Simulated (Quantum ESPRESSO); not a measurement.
# Magnetic state of La2Fe2S2O3 from several starts

Wanted: the moments of La2Fe2S2O3 and the energy of each order that was tried.

Main program and level: Quantum ESPRESSO 7.5; PBEsol; plane waves with GBRV 1.5 PBEsol potentials, no spin-orbit coupling.

The experiments to compare with:

“Magnetic and Structural Properties of the Iron Oxychalcogenides La2O2Fe2OM2 (M= S, Se)” (2018, arxiv:1801.00342) reports for La2Fe2O3S2, tetragonal layered oxychalcogenide, by neutron powder diffraction, magnetic Rietveld (solid-state synthesised powder, 4 K): moment (ordered Fe2+ moment) 2.32 ± 0.04 μB [moment depends on the assumed non-collinear AFM3 magnetic model].

**1. Starting point**

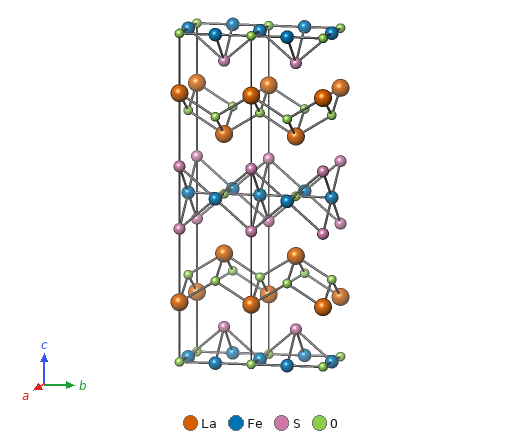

Start, viewed slightly off an axis; lanthanum orange, iron blue, sulfur pink, oxygen green. 1×2×1 cells are drawn. This picture shows the conventional cell, with its axes. Some periodic images of atoms are drawn too.

Structure file:

```cif
data_structure
_symmetry_space_group_name_H-M 'I4/mmm'
_symmetry_Int_Tables_number 139
_cell_length_a 4.0478
_cell_length_b 4.0478
_cell_length_c 18.1844
_cell_angle_alpha 90.000
_cell_angle_beta 90.000
_cell_angle_gamma 90.000
_cell_volume 297.94
loop_
_atom_site_label
_atom_site_type_symbol
_atom_site_symmetry_multiplicity
_atom_site_Wyckoff_symbol
_atom_site_fract_x
_atom_site_fract_y
_atom_site_fract_z
_atom_site_occupancy
La1 La 4 e 0.00000 0.00000 0.18180 1
Fe1 Fe 4 c 0.00000 0.50000 0.00000 1
S1 S 4 e 0.00000 0.00000 0.40492 1
O1 O 4 d 0.00000 0.50000 0.25000 1
O2 O 2 a 0.00000 0.00000 0.00000 1
```

The cell comes from Materials Project 2023-11-01, a database of computed structures, and need not be the stable phase.

**2. Run 1 (ferro ++)**

The signs are those of the starting moments on the seeded atoms, the atoms that are given a moment.

Contents of pw.in:

```
&CONTROL
  calculation = 'scf'
  prefix = 'pwscf'
  outdir = './tmp'
  pseudo_dir = './pseudo'
  disk_io = 'nowf'
/
&SYSTEM
  ibrav = 0
  nat = 9
  ntyp = 4
  ecutwfc = 40
  ecutrho = 280
  nbnd = 59
  occupations = 'smearing'
  smearing = 'fd'
  degauss = 0.00367493
  nspin = 2
  starting_magnetization(1) = 0
  starting_magnetization(2) = 0.25
  starting_magnetization(3) = 0
  starting_magnetization(4) = 0
/
&ELECTRONS
  conv_thr = 1.8d-08
  electron_maxstep = 150
  mixing_beta = 0.3
/
ATOMIC_SPECIES
La    138.9055 la_pbesol_v1.uspp.F.UPF
Fe     55.8450 fe_pbesol_v1.5.uspp.F.UPF
S      32.0600 s_pbesol_v1.4.uspp.F.UPF
O      15.9990 o_pbesol_v1.2.uspp.F.UPF
CELL_PARAMETERS angstrom
  -2.0238770000    2.0238770000    9.0922220000
   2.0238770000   -2.0238770000    9.0922220000
   2.0238770000    2.0238770000   -9.0922220000
ATOMIC_POSITIONS crystal
La      0.1818010000    0.1818010000    0.0000000000
La      0.8181990000    0.8181990000    0.0000000000
Fe      0.5000000000    0.0000000000    0.5000000000
Fe      0.0000000000    0.5000000000    0.5000000000
S       0.4049150000    0.4049150000    0.0000000000
S       0.5950850000    0.5950850000    0.0000000000
O       0.7500000000    0.2500000000    0.5000000000
O       0.2500000000    0.7500000000    0.5000000000
O       0.0000000000    0.0000000000    0.0000000000
K_POINTS automatic
8 8 8 0 0 0
```

On the command line:

```
OMP_NUM_THREADS=1 mpirun -n 4 pw.x -nk 4 -in pw.in > pw.out
```

The log of the run:

```text
Program PWSCF v.7.5 starts

     Message from routine setup:
     using ibrav=0 with symmetry is DISCOURAGED, use correct ibrav instead

     K-points division:     npool     =       4
     Subspace diagonalization in iterative solution of the eigenvalue problem:

     G-vector sticks info
     --------------------
     sticks:   dense  smooth     PW     G-vecs:    dense   smooth      PW
     Sum        4123    2369    829                79499    34457    7137

     Using Slab Decomposition

     bravais-lattice index     =            0
     lattice parameter (alat)  =      18.0130  a.u.
     unit-cell volume          =    1005.2981 (a.u.)^3
     number of atoms/cell      =            9
     number of atomic types    =            4
     number of electrons       =        84.00
     number of Kohn-Sham states=           59
     kinetic-energy cutoff     =      40.0000  Ry
     charge density cutoff     =     280.0000  Ry
     scf convergence threshold =      1.8E-08
     mixing beta               =       0.3000
     number of iterations used =            8  plain     mixing
     Exchange-correlation= SLA  PW   PSX  PSC
                           (   1   4  10   8   0   0   0)

     celldm(1)=  18.013031  celldm(2)=   0.000000  celldm(3)=   0.000000
     celldm(4)=   0.000000  celldm(5)=   0.000000  celldm(6)=   0.000000

     crystal axes: (cart. coord. in units of alat)
               a(1) = (  -0.212323   0.212323   0.953854 )
               a(2) = (   0.212323  -0.212323   0.953854 )
               a(3) = (   0.212323   0.212323  -0.953854 )

     reciprocal axes: (cart. coord. in units 2 pi/alat)
               b(1) = ( -0.000000  2.354907  0.524189 )
               b(2) = (  2.354907 -0.000000  0.524189 )
               b(3) = (  2.354907  2.354907  0.000000 )

     PseudoPot. # 1 for La read from file:
     la_pbesol_v1.uspp.F.UPF
     Pseudo is Ultrasoft + core correction, Zval = 11.0
     Generated by new atomic code, or converted to UPF format
     Using radial grid of  995 points,  8 beta functions with:
                l(1) =   0
                l(2) =   0
                l(3) =   1
                l(4) =   1
                l(5) =   2
                l(6) =   2
                l(7) =   3
                l(8) =   3
     Q(r) pseudized with  8 coefficients,  rinner =    1.700   1.700   1.700
                                                       1.700   1.700   1.700
                                                       1.700

     PseudoPot. # 2 for Fe read from file:
     fe_pbesol_v1.5.uspp.F.UPF
     Pseudo is Ultrasoft + core correction, Zval = 16.0
     Generated by new atomic code, or converted to UPF format
     Using radial grid of  861 points,  6 beta functions with:
                l(1) =   0
                l(2) =   0
                l(3) =   1
                l(4) =   1
                l(5) =   2
                l(6) =   2
     Q(r) pseudized with  8 coefficients,  rinner =    1.000   1.000   1.000
                                                       1.000   1.000

     PseudoPot. # 3 for S  read from file:
     s_pbesol_v1.4.uspp.F.UPF
     Pseudo is Ultrasoft + core correction, Zval =  6.0
     Generated by new atomic code, or converted to UPF format
     Using radial grid of  907 points,  6 beta functions with:
                l(1) =   0
                l(2) =   0
                l(3) =   1
                l(4) =   1
                l(5) =   2
                l(6) =   2
     Q(r) pseudized with  8 coefficients,  rinner =    1.300   1.300   1.300
                                                       1.300   1.300

     PseudoPot. # 4 for O  read from file:
     o_pbesol_v1.2.uspp.F.UPF
     Pseudo is Ultrasoft + core correction, Zval =  6.0
     Generated by new atomic code, or converted to UPF format
     Using radial grid of  737 points,  5 beta functions with:
                l(1) =   0
                l(2) =   0
                l(3) =   1
                l(4) =   1
                l(5) =   2
     Q(r) pseudized with  8 coefficients,  rinner =    0.900   0.900   0.900
                                                       0.900   0.900

     atomic species   valence    mass     pseudopotential
     La               11.00   138.90550     La( 1.00)
     Fe               16.00    55.84500     Fe( 1.00)
     S                 6.00    32.06000     S ( 1.00)
     O                 6.00    15.99900     O ( 1.00)

     Starting magnetic structure
     atomic species   magnetization
     La              0.000
     Fe              0.250
     S               0.000
     O               0.000

     16 Sym. Ops., with inversion, found

   Cartesian axes

     site n.     atom                  positions (alat units)
         1        La     tau(   1) = (   0.0000000   0.0000000   0.3468234  )
         2        La     tau(   2) = (  -0.0000000  -0.0000000   1.5608855  )
         3        Fe     tau(   3) = (   0.0000000   0.2123226   0.0000000  )
         4        Fe     tau(   4) = (   0.2123226   0.0000000   0.0000000  )
         5        S      tau(   5) = (  -0.0000000  -0.0000000   0.7724599  )
         6        S      tau(   6) = (   0.0000000   0.0000000   1.1352489  )
         7        O      tau(   7) = (   0.0000000   0.2123226   0.4769272  )
         8        O      tau(   8) = (   0.2123226   0.0000000   0.4769272  )
         9        O      tau(   9) = (   0.0000000   0.0000000   0.0000000  )

     number of k points=    59  Fermi-Dirac smearing, width (Ry)=  0.0037
                       cart. coord. in units 2pi/alat
        k(    1) = (   0.0000000   0.0000000   0.0000000), wk =   0.0019531
        k(    2) = (   0.2943634   0.2943634   0.0000000), wk =   0.0078125
        k(    3) = (   0.5887268   0.5887268   0.0000000), wk =   0.0078125
        k(    4) = (   0.8830903   0.8830903   0.0000000), wk =   0.0078125
        k(    5) = (  -1.1774537  -1.1774537   0.0000000), wk =   0.0039062
        [... 54 further k-points ...]

     Dense  grid:    79499 G-vectors     FFT dimensions: (  96,  96,  96)

     Smooth grid:    34457 G-vectors     FFT dimensions: (  75,  75,  75)

     Check: negative core charge=   -0.000017
     Generating pointlists ...
     new r_m :   0.1027 (alat units)  1.8503 (a.u.) for type    1
     new r_m :   0.0876 (alat units)  1.5776 (a.u.) for type    2
     new r_m :   0.1152 (alat units)  2.0750 (a.u.) for type    3
     new r_m :   0.0876 (alat units)  1.5776 (a.u.) for type    4

     Initial potential from superposition of free atoms

     starting charge      81.9411, renormalised to      84.0000

     negative rho (up, down):  7.748E-02 7.748E-02
     Starting wfcs are   86 randomized atomic wfcs

     Self-consistent Calculation

     iteration #  1     ecut=    40.00 Ry     beta= 0.30
     Davidson diagonalization with overlap
     ethr =  1.00E-02,  avg # of iterations =  4.7

     negative rho (up, down):  7.567E-02 7.570E-02

     total energy              =    -822.21785513 Ry
     estimated scf accuracy    <      61.83260124 Ry

     total magnetization       =     0.56 Bohr mag/cell
     absolute magnetization    =     0.98 Bohr mag/cell

     iteration #  2     ecut=    40.00 Ry     beta= 0.30
     Davidson diagonalization with overlap
     ethr =  1.00E-02,  avg # of iterations =  6.7

     total energy              =    -826.42925263 Ry
     estimated scf accuracy    <     673.24924682 Ry

     total magnetization       =     0.02 Bohr mag/cell
     absolute magnetization    =     0.17 Bohr mag/cell

     iteration #  3     ecut=    40.00 Ry     beta= 0.30
     Davidson diagonalization with overlap
     ethr =  1.00E-02,  avg # of iterations =  8.2

     negative rho (up, down):  8.413E-03 8.409E-03

     total energy              =    -847.63229539 Ry
     estimated scf accuracy    <      75.67054909 Ry

     total magnetization       =     1.70 Bohr mag/cell
     absolute magnetization    =     1.88 Bohr mag/cell

     [... further iterations left out ...]

     iteration # 16     ecut=    40.00 Ry     beta= 0.30
     Davidson diagonalization with overlap
     ethr =  9.88E-09,  avg # of iterations =  4.0

     negative rho (up, down):  5.377E-02 5.518E-02

     total energy              =    -850.38112152 Ry
     estimated scf accuracy    <       0.00000245 Ry

     total magnetization       =     8.00 Bohr mag/cell
     absolute magnetization    =     8.05 Bohr mag/cell

     iteration # 17     ecut=    40.00 Ry     beta= 0.30
     Davidson diagonalization with overlap
     ethr =  2.92E-09,  avg # of iterations =  4.0

     negative rho (up, down):  5.380E-02 5.519E-02

     total energy              =    -850.38112241 Ry
     estimated scf accuracy    <       0.00000070 Ry

     total magnetization       =     8.00 Bohr mag/cell
     absolute magnetization    =     8.05 Bohr mag/cell

     iteration # 18     ecut=    40.00 Ry     beta= 0.30
     Davidson diagonalization with overlap
     ethr =  8.31E-10,  avg # of iterations =  2.8

     negative rho (up, down):  5.379E-02 5.518E-02

     total energy              =    -850.38112251 Ry
     estimated scf accuracy    <       0.00000022 Ry

     total magnetization       =     8.00 Bohr mag/cell
     absolute magnetization    =     8.05 Bohr mag/cell

     iteration # 19     ecut=    40.00 Ry     beta= 0.30
     Davidson diagonalization with overlap
     ethr =  2.59E-10,  avg # of iterations =  3.8

     negative rho (up, down):  5.380E-02 5.518E-02

     Magnetic moment per site  (integrated on atomic sphere of radius R)
     atom   1 (R=0.103)  charge=  6.1930  magn=  0.0101
     atom   2 (R=0.103)  charge=  6.1930  magn=  0.0101
     atom   3 (R=0.088)  charge= 13.2409  magn=  3.2246
     atom   4 (R=0.088)  charge= 13.2409  magn=  3.2246
     atom   5 (R=0.115)  charge=  4.7280  magn=  0.2117
     atom   6 (R=0.115)  charge=  4.7280  magn=  0.2117
     atom   7 (R=0.088)  charge=  5.5358  magn=  0.0112
     atom   8 (R=0.088)  charge=  5.5358  magn=  0.0112
     atom   9 (R=0.088)  charge=  5.5213  magn=  0.2902

     End of self-consistent calculation

     Number of k-points >= 100: set verbosity='high' to print the bands.

     the Fermi energy is    11.1148 ev

!    total energy              =    -850.38112259 Ry
     estimated scf accuracy    <       0.00000002 Ry
     smearing contrib. (-TS)   =      -0.00196296 Ry
     internal energy E=F+TS    =    -850.37915963 Ry

     The total energy is F=E-TS. E is the sum of the following terms:
     one-electron contribution =    -500.47681196 Ry
     hartree contribution      =     293.24458956 Ry
     xc contribution           =    -194.30907745 Ry
     ewald contribution        =    -448.83785978 Ry

     total magnetization       =     8.00 Bohr mag/cell
     absolute magnetization    =     8.05 Bohr mag/cell

     convergence has been achieved in  19 iterations

=------------------------------------------------------------------------------=
   JOB DONE.
=------------------------------------------------------------------------------=
```

Run time: 11 min. Hardware: 4 MPI ranks of Intel Xeon 6975P-C (Granite Rapids), shared host; peak memory 2 GiB.

Spin moment in the atom's sphere by atom:

```tsv
atom	spin moment in the atom's sphere (μB)
La1	0.01
La2	0.01
Fe3	3.22
Fe4	3.22
S5	0.21
S6	0.21
O7	0.01
O8	0.01
O9	0.29
```

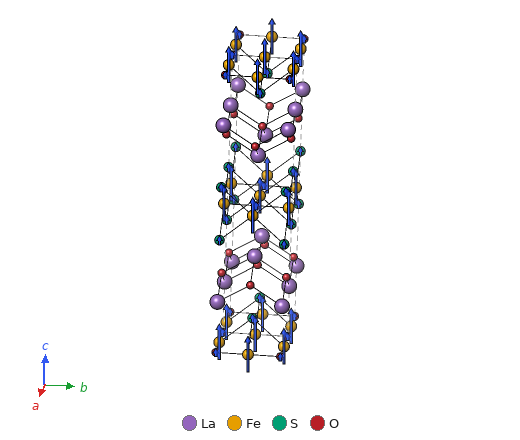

Spin moment in the atom's sphere as arrows, the longest 3.22 μB. Up and down stand for the sign. Arrows give size and sign along the axis of quantisation, drawn up and down the page. Each arrow also spans its atom, so small moments look longer than they are. 2×1×1 conventional cells are drawn. Some periodic images of atoms are drawn too.

Read from the output:

| Quantity | Value |
| --- | --- |
| smearing term TS | 0.02671 eV |
| magnetization | 7.997 μB |
| absolute magnetization | 8.053 μB |
| final state | ferromagnetic |

(Continued in part 2 of 2.)

[Logs and program files are shortened in this print: banners, set-up blocks, solver, clock and traceback lines can be left out without a mark of their own.]

[Logs are printed without paths, hosts, clocks, repeated set-up lines and the standing remarks that a program may print on its own settings, such as how far it seeks lower states.]

[Hosts, paths, dates, database ids (printed as entryN), source tags and the programs' standing remarks are cut or masked in the printed files.]

[Where a cell is said to come from a database of computed structures, the database is the Materials Project.]
